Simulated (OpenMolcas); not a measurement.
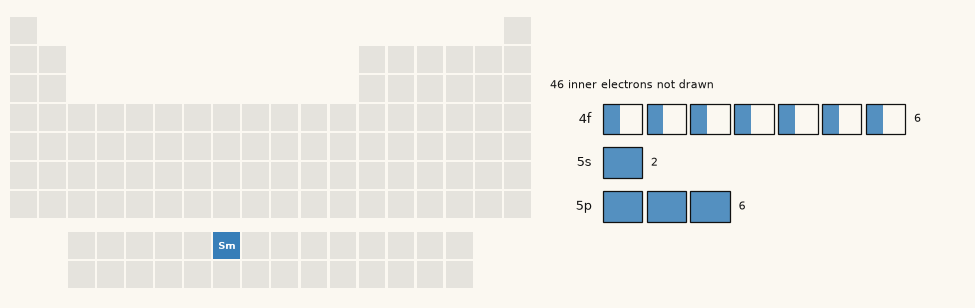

Left, the place of samarium in the periodic table; right, the outer shells of the leading configuration of the lowest level: a box for each of the 2l + 1 orbitals, shaded by the share of the shell that is filled, with the electron count at the right.

**Multiconfigurational calculation for Sm²⁺ (part 1 of 2)**

- system: Sm²⁺, among 6 point charges of −0.25 e at 2.53 Å, trigonal antiprism (D3d), axial distortion 1.17, whose field is part of the energies.
- method: state-averaged CASSCF, active space 6 electrons in the shell 4f, basis ANO-RCC-VDZP, DKH2 scalar Hamiltonian, spin-orbit coupling by RASSI with atomic mean-field integrals (OpenMolcas)

**The program's output (extracts)**
```
--- SEWARD ---
Basis set label: SM.ANO-RCC...7S6P4D2F1G.

      Electronic valence basis set:
      ------------------
      Associated Effective Charge  62.000000 au
      Associated Actual Charge     62.000000 au
      Nuclear Model: Point charge

      Shell  nPrim  nBasis  Cartesian Spherical Contaminant
         s      25       7        X
         p      22       6        X
         d      15       4                 X
         f      11       2                 X
         g       4       1                 X
                  Relativistic Douglas-Kroll-Hess integrals:
                    - DKH order of Hamiltonian: 2
                    - DKH order of Properties : 0
                  Atomic mean-field integrals
--- RASSCF ---
Wave function specifications:
      -----------------------------

      Number of closed shell electrons          54
      Number of electrons in active shells       6
      Max number of holes in RAS1 space          0
      Max nr of electrons in RAS3 space          0
      Number of inactive orbitals               27
      Number of active orbitals                  7
      Number of secondary orbitals              34
      Spin quantum number                      3.0
      State symmetry                             1
Orbital specifications:
      -----------------------

      Symmetry species                           1   2
                                                ag  au
      Frozen orbitals                            0   0
      Inactive orbitals                         15  12
      Active orbitals                            0   7
      RAS1 orbitals                              0   0
      RAS2 orbitals                              0   7
      RAS3 orbitals                              0   0
      Secondary orbitals                        21  13
      Deleted orbitals                           0   0
      Number of basis functions                 36  32
      Number of CSFs                             7
      Number of root(s) required                 7
      Iter CI   SX   CI       RASSCF       Energy    max ROT     max BLB   max BLB  Level Ln srch  Step   QN
          iter iter root      energy       change     param      element    value   shift minimum  type update
 Nr of preliminary CI iterations:   1
      Total energies have been shifted. Add               -10000.00 au
        1   1    8    0  -418.49998323    0.00E+00  -2.55E-02   12  25 2  5.94E-02*  0.50   0.00    SX    NO
        2   1    7    0  -418.50417649   -4.19E-03* -1.69E-02    9  25 2  3.92E-02*  0.40   0.00    SX    NO
        3   1    7    0  -418.50563349   -1.46E-03* -1.26E-02   14  27 1  2.72E-02*  0.47   0.00    SX    NO
        4   1    7    0  -418.50646158   -8.28E-04* -8.84E-03   12  25 1 -1.98E-02*  0.42   0.00    SX    NO
        5   1    7    0  -418.50683677   -3.75E-04* -3.66E-03   14  27 1  1.41E-02*  0.46   0.58    LS   YES
        6   1    6    0  -418.50726661   -4.30E-04*  2.14E-04   10  20 2  6.48E-04*  0.44   1.02    QN   YES
        7   1    5    0  -418.50726761   -1.00E-06*  1.40E-04   10  20 2  3.11E-04*  0.44   1.39    QN   YES
        8   1    4    0  -418.50726774   -1.32E-07*  9.75E-06   10  20 2  2.80E-05   0.44   1.05    QN   YES
        9   1    3    0  -418.50726774   -9.50E-10  -8.47E-07   15  16 1 -3.13E-06   0.44   1.12    QN   YES
      Convergence after  9 iterations
       10   1    3    0  -418.50726774   -2.73E-11  -8.47E-07   12  22 2 -9.66E-07   0.44   1.12    QN   YES
      Natural orbitals and occupation numbers for root  1
      sym 2:   0.000000   1.000000   1.000000   1.000000   1.000000   1.000000   1.000000
      Natural orbitals and occupation numbers for root  2
      sym 2:   1.000000  -0.000000   1.000000   1.000000   1.000000   1.000000   1.000000
      Natural orbitals and occupation numbers for root  3
      sym 2:   1.000000  -0.000000   1.000000   1.000000   1.000000   1.000000   1.000000
::    RASSCF root number  1 Total energy: -10418.50803972
::    RASSCF root number  2 Total energy: -10418.50792089
::    RASSCF root number  3 Total energy: -10418.50734749
::    RASSCF root number  4 Total energy: -10418.50734749
::    RASSCF root number  5 Total energy: -10418.50679965
::    RASSCF root number  6 Total energy: -10418.50679965
::    RASSCF root number  7 Total energy: -10418.50661931
--- RASSCF ---
Wave function specifications:
      -----------------------------

      Number of closed shell electrons          54
      Number of electrons in active shells       6
      Max number of holes in RAS1 space          0
      Max nr of electrons in RAS3 space          0
      Number of inactive orbitals               27
      Number of active orbitals                  7
      Number of secondary orbitals              34
      Spin quantum number                      2.0
      State symmetry                             1
Orbital specifications:
      -----------------------

      Symmetry species                           1   2
                                                ag  au
      Frozen orbitals                            0   0
      Inactive orbitals                         15  12
      Active orbitals                            0   7
      RAS1 orbitals                              0   0
      RAS2 orbitals                              0   7
      RAS3 orbitals                              0   0
      Secondary orbitals                        21  13
      Deleted orbitals                           0   0
      Number of basis functions                 36  32
      Number of CSFs                           140
      Number of root(s) required               140
      Iter CI   SX   CI       RASSCF       Energy    max ROT     max BLB   max BLB  Level Ln srch  Step   QN
          iter iter root      energy       change     param      element    value   shift minimum  type update
 Nr of preliminary CI iterations:   1
        1   1    0    0-10418.30703007    0.00E+00   0.00E+00   18  31 2 -1.79E-02*  0.00   0.00    SX    NO
      Natural orbitals and occupation numbers for root  1
      sym 2:   0.773320   0.779026   0.902953   0.925273   0.820595   0.883280   0.915554
      Natural orbitals and occupation numbers for root  2
      sym 2:   0.772323   0.884686   0.909944   0.924310   0.908920   0.820089   0.779727
      Natural orbitals and occupation numbers for root  3
      sym 2:   0.924055   0.784265   0.771058   0.821216   0.911296   0.908205   0.879904
::    RASSCF root number  1 Total energy: -10418.40870982
::    RASSCF root number  2 Total energy: -10418.40870982
::    RASSCF root number  3 Total energy: -10418.40850923
::    RASSCF root number  4 Total energy: -10418.40850923
::    RASSCF root number  5 Total energy: -10418.40849166
::    RASSCF root number  6 Total energy: -10418.39434912
::    RASSCF root number  7 Total energy: -10418.39433898
::    RASSCF root number  8 Total energy: -10418.39433898
::    RASSCF root number  9 Total energy: -10418.39430759
::    RASSCF root number 10 Total energy: -10418.39430759
::    RASSCF root number 11 Total energy: -10418.39427782
::    RASSCF root number 12 Total energy: -10418.39413476
::    RASSCF root number 13 Total energy: -10418.39411012
::    RASSCF root number 14 Total energy: -10418.39411012
::    RASSCF root number 15 Total energy: -10418.39408196
::    RASSCF root number 16 Total energy: -10418.39408196
::    RASSCF root number 17 Total energy: -10418.39388730
::    RASSCF root number 18 Total energy: -10418.39388713
::    RASSCF root number 19 Total energy: -10418.39388713
::    RASSCF root number 20 Total energy: -10418.39386843
::    RASSCF root number 21 Total energy: -10418.39385600
::    RASSCF root number 22 Total energy: -10418.39385600
::    RASSCF root number 23 Total energy: -10418.38932221
::    RASSCF root number 24 Total energy: -10418.38932221
::    RASSCF root number 25 Total energy: -10418.38911960
::    RASSCF root number 26 Total energy: -10418.38911038
::    RASSCF root number 27 Total energy: -10418.38893119
::    RASSCF root number 28 Total energy: -10418.38893119
::    RASSCF root number 29 Total energy: -10418.38875139
::    RASSCF root number 30 Total energy: -10418.38875139
--- RASSCF ---
Wave function specifications:
      -----------------------------

      Number of closed shell electrons          54
      Number of electrons in active shells       6
      Max number of holes in RAS1 space          0
      Max nr of electrons in RAS3 space          0
      Number of inactive orbitals               27
      Number of active orbitals                  7
      Number of secondary orbitals              34
      Spin quantum number                      1.0
      State symmetry                             1
Orbital specifications:
      -----------------------

      Symmetry species                           1   2
                                                ag  au
      Frozen orbitals                            0   0
      Inactive orbitals                         15  12
      Active orbitals                            0   7
      RAS1 orbitals                              0   0
      RAS2 orbitals                              0   7
      RAS3 orbitals                              0   0
      Secondary orbitals                        21  13
      Deleted orbitals                           0   0
      Number of basis functions                 36  32
      Number of CSFs                           588
      Number of root(s) required               162
      Iter CI   SX   CI       RASSCF       Energy    max ROT     max BLB   max BLB  Level Ln srch  Step   QN
          iter iter root      energy       change     param      element    value   shift minimum  type update
 Nr of preliminary CI iterations:   1
        1   1    0    0-10418.30072581    0.00E+00   0.00E+00   15  28 2 -1.91E-02*  0.00   0.00    SX    NO
      Natural orbitals and occupation numbers for root  1
      sym 2:   0.847847   0.861345   0.861345   0.858227   0.863885   0.853675   0.853675
      Natural orbitals and occupation numbers for root  2
      sym 2:   0.842148   0.869317   0.862888   0.852563   0.863521   0.854141   0.855422
      Natural orbitals and occupation numbers for root  3
      sym 2:   0.842035   0.852566   0.869365   0.861428   0.864484   0.855367   0.854755
::    RASSCF root number  1 Total energy: -10418.32513179
::    RASSCF root number  2 Total energy: -10418.32511784
::    RASSCF root number  3 Total energy: -10418.32511784
::    RASSCF root number  4 Total energy: -10418.32019489
::    RASSCF root number  5 Total energy: -10418.32018648
::    RASSCF root number  6 Total energy: -10418.32018648
::    RASSCF root number  7 Total energy: -10418.32016362
::    RASSCF root number  8 Total energy: -10418.32016362
::    RASSCF root number  9 Total energy: -10418.32014326
::    RASSCF root number 10 Total energy: -10418.32008677
::    RASSCF root number 11 Total energy: -10418.32005522
::    RASSCF root number 12 Total energy: -10418.32005522
::    RASSCF root number 13 Total energy: -10418.31999780
::    RASSCF root number 14 Total energy: -10418.31999780
::    RASSCF root number 15 Total energy: -10418.31992988
::    RASSCF root number 16 Total energy: -10418.31992887
::    RASSCF root number 17 Total energy: -10418.31985126
::    RASSCF root number 18 Total energy: -10418.31985126
::    RASSCF root number 19 Total energy: -10418.31976302
::    RASSCF root number 20 Total energy: -10418.31976302
::    RASSCF root number 21 Total energy: -10418.31965852
::    RASSCF root number 22 Total energy: -10418.31965851
::    RASSCF root number 23 Total energy: -10418.31951637
::    RASSCF root number 24 Total energy: -10418.31951637
::    RASSCF root number 25 Total energy: -10418.31929554
::    RASSCF root number 26 Total energy: -10418.31929554
::    RASSCF root number 27 Total energy: -10418.31618979
::    RASSCF root number 28 Total energy: -10418.31617861
::    RASSCF root number 29 Total energy: -10418.31617861
::    RASSCF root number 30 Total energy: -10418.31614782
--- RASSCF ---
Wave function specifications:
      -----------------------------

      Number of closed shell electrons          54
      Number of electrons in active shells       6
      Max number of holes in RAS1 space          0
      Max nr of electrons in RAS3 space          0
      Number of inactive orbitals               27
      Number of active orbitals                  7
      Number of secondary orbitals              34
      Spin quantum number                      0.0
      State symmetry                             1
Orbital specifications:
      -----------------------

      Symmetry species                           1   2
                                                ag  au
      Frozen orbitals                            0   0
      Inactive orbitals                         15  12
      Active orbitals                            0   7
      RAS1 orbitals                              0   0
      RAS2 orbitals                              0   7
      RAS3 orbitals                              0   0
      Secondary orbitals                        21  13
      Deleted orbitals                           0   0
      Number of basis functions                 36  32
      Number of CSFs                           490
      Number of root(s) required               162
      Iter CI   SX   CI       RASSCF       Energy    max ROT     max BLB   max BLB  Level Ln srch  Step   QN
          iter iter root      energy       change     param      element    value   shift minimum  type update
 Nr of preliminary CI iterations:   1
        1   1    0    0-10418.25356559    0.00E+00   0.00E+00   18  31 2 -2.33E-02*  0.00   0.00    SX    NO
      Natural orbitals and occupation numbers for root  1
      sym 2:   0.847357   0.860240   0.862614   0.857432   0.862614   0.854872   0.854872
      Natural orbitals and occupation numbers for root  2
      sym 2:   0.429344   1.046043   0.769053   1.097976   0.842492   1.046043   0.769048
      Natural orbitals and occupation numbers for root  3
      sym 2:   0.316471   1.024879   0.998295   1.114523   0.897224   1.000162   0.648445
::    RASSCF root number  1 Total energy: -10418.28738060
::    RASSCF root number  2 Total energy: -10418.28359868
::    RASSCF root number  3 Total energy: -10418.28359561
::    RASSCF root number  4 Total energy: -10418.28359561
::    RASSCF root number  5 Total energy: -10418.28358861
::    RASSCF root number  6 Total energy: -10418.28358861
::    RASSCF root number  7 Total energy: -10418.28358451
::    RASSCF root number  8 Total energy: -10418.28344161
::    RASSCF root number  9 Total energy: -10418.28342618
::    RASSCF root number 10 Total energy: -10418.28342618
::    RASSCF root number 11 Total energy: -10418.28338588
::    RASSCF root number 12 Total energy: -10418.28338588
::    RASSCF root number 13 Total energy: -10418.28333637
::    RASSCF root number 14 Total energy: -10418.28331604
::    RASSCF root number 15 Total energy: -10418.28324823
::    RASSCF root number 16 Total energy: -10418.28324823
::    RASSCF root number 17 Total energy: -10418.28314881
::    RASSCF root number 18 Total energy: -10418.28314881
::    RASSCF root number 19 Total energy: -10418.28302418
::    RASSCF root number 20 Total energy: -10418.28302404
::    RASSCF root number 21 Total energy: -10418.28287910
::    RASSCF root number 22 Total energy: -10418.28287910
::    RASSCF root number 23 Total energy: -10418.28272927
::    RASSCF root number 24 Total energy: -10418.28272927
::    RASSCF root number 25 Total energy: -10418.28260715
::    RASSCF root number 26 Total energy: -10418.28260715
::    RASSCF root number 27 Total energy: -10418.27812896
::    RASSCF root number 28 Total energy: -10418.27811529
::    RASSCF root number 29 Total energy: -10418.27811529
::    RASSCF root number 30 Total energy: -10418.27807766
```

(Continued in part 2.) Outcome of the run: converged.

Time and hardware: the OpenMolcas run behind this took 2.4 min of wall time on one thread (processor not recorded).
